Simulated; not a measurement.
## Al18Si: single-point calculation (part 1 of 2)

System: Al18Si (slab, 19 atoms in the cell).
Method: DFT PBE+D3(BJ), scalar-relativistic, plane waves, PAW, PAW set soft_1, no spin polarisation.

The structure derives from a Materials Project entry. Figures and captions count atoms from 1; the log counts them from 0 in places.

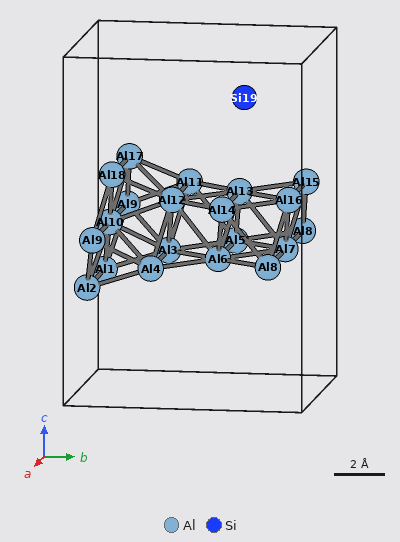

Figure 1. The structure (ball-and-stick view of the cell of the calculation, with the vacuum cut short, seen slightly off an axis; atoms are numbered from 1 in the order of the input). An atom can appear more than once, as a periodic image.

Input file:
```yaml
crystal:
  lattice:
    - [5.6288445223, 0.0, 0.0]
    - [-1.4072111306, 9.557074901, 0.0]
    - [0.0, 0.0, 22.2039053212]
  atoms:
    - { symbol: Al, position: [0.2662603469, 0.0650413877, 0.1801484893] }
    - { symbol: Al, position: [0.7662603469, 0.0650413877, 0.1801484893] }
    - { symbol: Al, position: [0.3355354915, 0.3421419659, 0.2243742666] }
    - { symbol: Al, position: [0.8355354915, 0.3421419659, 0.2243742666] }
    - { symbol: Al, position: [0.1493905204, 0.5975620815, 0.2332194219] }
    - { symbol: Al, position: [0.6493905204, 0.5975620815, 0.2332194219] }
    - { symbol: Al, position: [0.4632455493, 0.8529821972, 0.2420645774] }
    - { symbol: Al, position: [0.9632455493, 0.8529821972, 0.2420645774] }
    - { symbol: Al, position: [0.0317356338, 0.1259632342, 0.2882318169] }
    - { symbol: Al, position: [0.5317356338, 0.1259632342, 0.2882318169] }
    - { symbol: Al, position: [0.0992832813, 0.397807908, 0.3382532408] }
    - { symbol: Al, position: [0.5992832813, 0.397807908, 0.3382532408] }
    - { symbol: Al, position: [0.4111697582, 0.6531334834, 0.3449408052] }
    - { symbol: Al, position: [0.9111697582, 0.6531334834, 0.3449408052] }
    - { symbol: Al, position: [0.224403489, 0.90566892, 0.3530952724] }
    - { symbol: Al, position: [0.724403489, 0.90566892, 0.3530952724] }
    - { symbol: Al, position: [0.2954191356, 0.1744405693, 0.3965025609] }
    - { symbol: Al, position: [0.7954191356, 0.1744405693, 0.3965025609] }
    - { symbol: Si, position: [0.4204191356, 0.6744405693, 0.5226065034] }
basis:
  ecutwfc: 420
kpoints:
  mp_grid: { grid: [5, 3, 1] }
hamiltonian:
  xc: pbe
  pseudopotentials: { kind: paw, paw: { folder: soft_1 } }
  dispersion: d3bj
scf:
  occupations: { method: gaussian, width: 0.1 }
output:
  forces: true
  eigenvalues: true
  write_density: true
  write_potential: true
  elf: true
  volumetric_format: npy
efield:
  axis: 3
  dipole_correction: true
  ramp_width: 0.04
```

Run as:
```bash
dft run input.yaml --threads 1 --pin off --max-ram 3072MiB --backend cpu --events-out ev --progress --plain --runs-dir out
```

Log:
```
Engine: dft, aarch64-unknown-linux-gnu
Pseudopotentials: kind: paw
Pseudopotential: Al, paw, valence charge 3, recommended cutoff 420 eV (normal), [file]
Pseudopotential: Si, paw, valence charge 4, recommended cutoff 420 eV (normal), [file]
Functional definition: PBE
  parameter kappa = 0.804
  parameter beta = 0.06672455060314922
  exchange = pbe_x(kappa = kappa, mu = beta*pi^2/3)
  correlation = pbe_c(beta = beta)
Crystal: 19 atoms, lattice volume = 1194.465 Å³
Basis set: ecut = 420 eV, 23335 PW (Γ), exchange–correlation on 80×144×300 points (8 copies of the dense FFT grid, shifted against one another)
Bands: 48, of which v1, the nominal top of the filled ones, is band 29 counted from 1 (28 counted from 0)
Symmetry: 1 space group operations
Space group: P1 (ITA 1), of the structure as read, at distance tolerance 1.1e-4 Å
k-points: 8 of 15 (time reversal used)
Non-local potential: Al, projectors of the file, l = 0: 2, l = 1: 2, l = 2: 1
Non-local potential: Si, projectors of the file, l = 0: 2, l = 1: 2, l = 2: 1
PAW form: soft (Blöchl's): semilocal exchange-correlation on the pseudo side does not see the compensation charge
PAW one-centre angular grid: Al, 110 points (default); XC on 64 Gauss nodes
PAW one-centre angular grid: Si, 110 points (default); XC on 64 Gauss nodes
Initial wavefunctions: pseudopotential atomic-orbital guess
Functional: x = pbe(κ = 0.804, μ = 0.2195149727645171), c = pbe(β = 0.06672455060314922)
SCF iter   1: F=—  HF=-10310.333697 eV  |F-HF|=—  |Δ(HF+E_count)|=         —  Δρ=1.84e-2  dr2=4.90e1  ethr=3.10e-3  p=-0.000 e·Å  D=-6.57e-9 V/Å  ΔV_dip=0.00 eV  dr2_dipole=7.29e0  V_vac-E_F(+/−)=6.00/6.00 eV  ⟨swp⟩=8.6  Hψ=2392  notcnv=0
efield: sawtooth ramp at fractional position 0.8314 (placed from the atoms, in the widest stretch of the axis that holds none; the zero of the levels goes with the place), width 0.0400; the density the first Hamiltonian is built on has a dipole p = -0.000 e·Å; the dipole correction subtracts the counter field D = -6.57e-9 V/Å, which shifts the + side's vacuum level by +0.00 eV against the − side's; the planar-averaged density in the ramp window peaks in size at 6.9e-9 e/Å³
preconditioner: auto → LDOS  [metal: Δε(μ)=0.060 eV  Ē_g=6.018 eV  σ=0.100 eV  W_gap=0.33  n_scr=98 (ndim 8)  ℏωp=8.2 eV  f_vac=0.524  D(μ)=10.20/eV (n_scr^D=30)  β→1.0]
SCF iter   2: F=—  HF=-10405.695973 eV  |F-HF|=—  |Δ(HF+E_count)|=    9.54e1  Δρ=7.35e-2  dr2=2.45e3  ethr=3.10e-3  p=3.025 e·Å  D=4.58e-1 V/Å  ΔV_dip=-10.17 eV  dr2_dipole=1.87e3  V_vac-E_F(+/−)=-2.98/7.19 eV  ⟨swp⟩=27.6  Hψ=7497  notcnv=0  defer=82  recentre
SCF iter   3: F=—  HF=-10307.791039 eV  |F-HF|=—  |Δ(HF+E_count)|=    9.79e1  Δρ=1.49e-2  dr2=3.63e1  ethr=3.10e-3  p=-0.057 e·Å  D=-8.70e-3 V/Å  ΔV_dip=0.19 eV  dr2_dipole=7.67e0  V_vac-E_F(+/−)=5.70/5.50 eV  ⟨swp⟩=20.6  Hψ=4995  notcnv=0  defer=72
SCF iter   4: F=—  HF=-10305.149911 eV  |F-HF|=—  |Δ(HF+E_count)|=    2.64e0  Δρ=1.05e-2  dr2=9.07e0  ethr=3.10e-3  p=-0.704 e·Å  D=-1.07e-1 V/Å  ΔV_dip=2.37 eV  dr2_dipole=1.53e0  V_vac-E_F(+/−)=7.57/5.23 eV  ⟨swp⟩=7.0  Hψ=1034  notcnv=0  defer=74
SCF iter   5: F=—  HF=-10304.891859 eV  |F-HF|=—  |Δ(HF+E_count)|=   2.58e-1  Δρ=1.43e-2  dr2=2.80e1  ethr=3.10e-3  p=-0.514 e·Å  D=-7.79e-2 V/Å  ΔV_dip=1.73 eV  dr2_dipole=7.45e0  V_vac-E_F(+/−)=6.51/4.79 eV  ⟨swp⟩=5.8  Hψ=874  notcnv=0  defer=64  recentre
SCF iter   6: F=—  HF=-10304.597106 eV  |F-HF|=—  |Δ(HF+E_count)|=   2.95e-1  Δρ=8.36e-3  dr2=4.78e0  ethr=3.10e-3  p=-0.392 e·Å  D=-5.94e-2 V/Å  ΔV_dip=1.32 eV  dr2_dipole=7.59e-1  V_vac-E_F(+/−)=6.26/4.95 eV  ⟨swp⟩=1.1  Hψ=341  notcnv=0  defer=62
SCF iter   7: F=—  HF=-10307.490385 eV  |F-HF|=—  |Δ(HF+E_count)|=    2.89e0  Δρ=1.27e-2  dr2=2.92e1  ethr=3.10e-3  p=0.811 e·Å  D=1.23e-1 V/Å  ΔV_dip=-2.73 eV  dr2_dipole=8.07e0  V_vac-E_F(+/−)=1.29/3.98 eV  ⟨swp⟩=6.8  Hψ=885  notcnv=0  defer=67  recentre
SCF iter   8: F=—  HF=-10305.167971 eV  |F-HF|=—  |Δ(HF+E_count)|=    2.32e0  Δρ=1.00e-2  dr2=1.94e1  ethr=3.10e-3  p=-0.037 e·Å  D=-5.56e-3 V/Å  ΔV_dip=0.12 eV  dr2_dipole=6.94e0  V_vac-E_F(+/−)=4.10/3.97 eV  ⟨swp⟩=5.1  Hψ=817  notcnv=0  defer=63
SCF iter   9: F=—  HF=-10304.221931 eV  |F-HF|=—  |Δ(HF+E_count)|=   9.46e-1  Δρ=1.94e-3  dr2=1.51e-1  ethr=3.10e-3  p=-0.358 e·Å  D=-5.43e-2 V/Å  ΔV_dip=1.21 eV  dr2_dipole=8.56e-2  V_vac-E_F(+/−)=5.36/4.16 eV  ⟨swp⟩=3.2  Hψ=571  notcnv=0  defer=64
SCF iter  10: F=—  HF=-10304.563447 eV  |F-HF|=—  |Δ(HF+E_count)|=   3.42e-1  Δρ=8.20e-3  dr2=1.30e1  ethr=2.60e-4  p=-0.068 e·Å  D=-1.03e-2 V/Å  ΔV_dip=0.23 eV  dr2_dipole=4.64e0  V_vac-E_F(+/−)=4.23/4.00 eV  ⟨swp⟩=3.4  Hψ=701  notcnv=0  defer=66
SCF iter  11: F=—  HF=-10304.258502 eV  |F-HF|=—  |Δ(HF+E_count)|=   3.05e-1  Δρ=4.93e-3  dr2=2.56e0  ethr=2.60e-4  p=0.014 e·Å  D=2.09e-3 V/Å  ΔV_dip=-0.05 eV  dr2_dipole=8.29e-1  V_vac-E_F(+/−)=4.19/4.24 eV  ⟨swp⟩=3.5  Hψ=698  notcnv=0  defer=60
SCF iter  12: F=—  HF=-10304.233016 eV  |F-HF|=—  |Δ(HF+E_count)|=   2.55e-2  Δρ=3.33e-3  dr2=2.06e0  ethr=2.60e-4  p=-0.031 e·Å  D=-4.76e-3 V/Å  ΔV_dip=0.11 eV  dr2_dipole=7.31e-1  V_vac-E_F(+/−)=4.20/4.09 eV  ⟨swp⟩=2.0  Hψ=586  notcnv=0  defer=60
SCF iter  13: F=—  HF=-10304.198460 eV  |F-HF|=—  |Δ(HF+E_count)|=   3.46e-2  Δρ=8.41e-4  dr2=1.26e-1  ethr=2.60e-4  p=-0.015 e·Å  D=-2.32e-3 V/Å  ΔV_dip=0.05 eV  dr2_dipole=4.61e-2  V_vac-E_F(+/−)=4.19/4.13 eV  ⟨swp⟩=1.0  Hψ=337  notcnv=0  defer=60
SCF iter  14: F=—  HF=-10304.196961 eV  |F-HF|=—  |Δ(HF+E_count)|=   1.50e-3  Δρ=6.38e-4  dr2=3.07e-2  ethr=2.18e-4  p=-0.007 e·Å  D=-1.05e-3 V/Å  ΔV_dip=0.02 eV  dr2_dipole=8.43e-3  V_vac-E_F(+/−)=4.18/4.16 eV  ⟨swp⟩=1.0  Hψ=322  notcnv=0  defer=60
SCF iter  15: F=—  HF=-10304.196844 eV  |F-HF|=—  |Δ(HF+E_count)|=   1.17e-4  Δρ=5.75e-4  dr2=3.20e-2  ethr=5.29e-5  p=-0.007 e·Å  D=-1.03e-3 V/Å  ΔV_dip=0.02 eV  dr2_dipole=9.50e-3  V_vac-E_F(+/−)=4.18/4.16 eV  ⟨swp⟩=1.5  Hψ=358  notcnv=0  defer=60
SCF iter  16: F=—  HF=-10304.196286 eV  |F-HF|=—  |Δ(HF+E_count)|=   5.58e-4  Δρ=3.00e-4  dr2=8.35e-3  ethr=5.29e-5  p=-0.007 e·Å  D=-1.06e-3 V/Å  ΔV_dip=0.02 eV  dr2_dipole=2.47e-3  V_vac-E_F(+/−)=4.18/4.16 eV  ⟨swp⟩=1.0  Hψ=322  notcnv=0  defer=60
SCF iter  17: F=—  HF=-10304.196081 eV  |F-HF|=—  |Δ(HF+E_count)|=   2.04e-4  Δρ=5.31e-5  dr2=1.61e-4  ethr=1.44e-5  p=-0.008 e·Å  D=-1.18e-3 V/Å  ΔV_dip=0.03 eV  dr2_dipole=3.17e-5  V_vac-E_F(+/−)=4.18/4.15 eV  ⟨swp⟩=1.1  Hψ=323  notcnv=0  defer=60
SCF iter  18: F=—  HF=-10304.196072 eV  |F-HF|=—  |Δ(HF+E_count)|=   9.17e-6  Δρ=2.40e-5  dr2=7.62e-5  ethr=2.77e-7  p=-0.007 e·Å  D=-1.12e-3 V/Å  ΔV_dip=0.02 eV  dr2_dipole=2.66e-5  V_vac-E_F(+/−)=4.18/4.15 eV  ⟨swp⟩=2.5  Hψ=600  notcnv=0  defer=60
SCF iter  19: F=—  HF=-10304.196078 eV  |F-HF|=—  |Δ(HF+E_count)|=   5.80e-6  Δρ=7.10e-6  dr2=5.79e-6  ethr=1.31e-7  p=-0.007 e·Å  D=-1.12e-3 V/Å  ΔV_dip=0.02 eV  dr2_dipole=1.75e-6  V_vac-E_F(+/−)=4.18/4.15 eV  ⟨swp⟩=1.6  Hψ=353  notcnv=0  defer=60
SCF iter  20: F=—  HF=-10304.196078 eV  |F-HF|=—  |Δ(HF+E_count)|=   1.84e-8  Δρ=1.86e-6  dr2=1.03e-7  ethr=9.99e-9  p=-0.007 e·Å  D=-1.10e-3 V/Å  ΔV_dip=0.02 eV  dr2_dipole=1.76e-9  V_vac-E_F(+/−)=4.18/4.15 eV  ⟨swp⟩=2.0  Hψ=434  notcnv=0  defer=60
SCF iter  21: F=-10304.196078 eV  HF=-10304.196078 eV  |F-HF|=7.95e-9  |Δ(HF+E_count)|=   6.00e-8  Δρ=6.90e-7  dr2=2.61e-8  ethr=1.72e-10  p=-0.007 e·Å  D=-1.09e-3 V/Å  ΔV_dip=0.02 eV  dr2_dipole=2.07e-11  V_vac-E_F(+/−)=4.18/4.15 eV  ⟨swp⟩=45.0  Hψ=6120  notcnv=0
SCF 1 converged in 21 iterations: F = -10304.196078 eV  dr2 = 2.61e-8
  greatest PAW one-centre occupation: 0.752 electrons in one spin orbital (limit 2), on the Si atom at site 18 (counted from 0), in its partial waves of l = 0
```

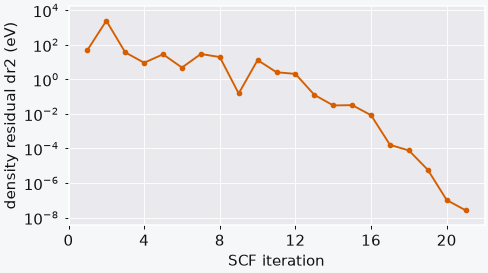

Figure 2. Convergence of the self-consistent field: density residual dr2 against the SCF iteration. The residual falls unevenly and jumps up by a factor of two or more 4 times on the way down.

Cost: the PBE+D3(BJ) single point behind this (19 atoms in its input) took 2.1 min on one thread of Arm Neoverse V2, with a peak memory of 1.1 GiB. The host was shared with other jobs. The program was a development build.
